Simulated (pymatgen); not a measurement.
# What a change of the lattice constants does to the lines of BaZnAsF

BaZnAsF, tetragonal, space group P4/nmm (No. 129), a = 4.299 Å and c = 9.622 Å (computed by DFT). Kinematic patterns for X-rays of 0.8266 Å, computed for this cell and for copies with all axes scaled by −2.0 % and +0.5 %.

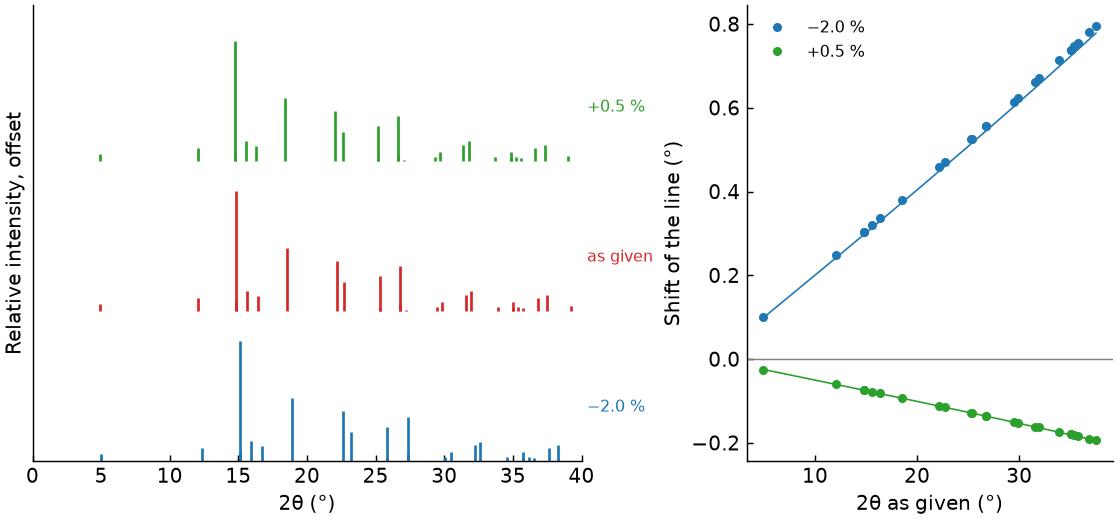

When every axis shrinks by 2.0 %, (001) at 4.92° moves by 0.10° and (206) at 37.51° by 0.80°. Differentiating Bragg's law gives Δ(2θ) = −2 tan θ · Δd/d (the curves on the right), so the same strain shifts lines at high angles most. That's why lattice constants are best taken from them.

What the underlying runs cost (pymatgen, X-ray powder pattern, BaZnAsF): 3 runs, 1.5 to 1.6 s each, on 1 thread of Arm Neoverse V1, shared host.
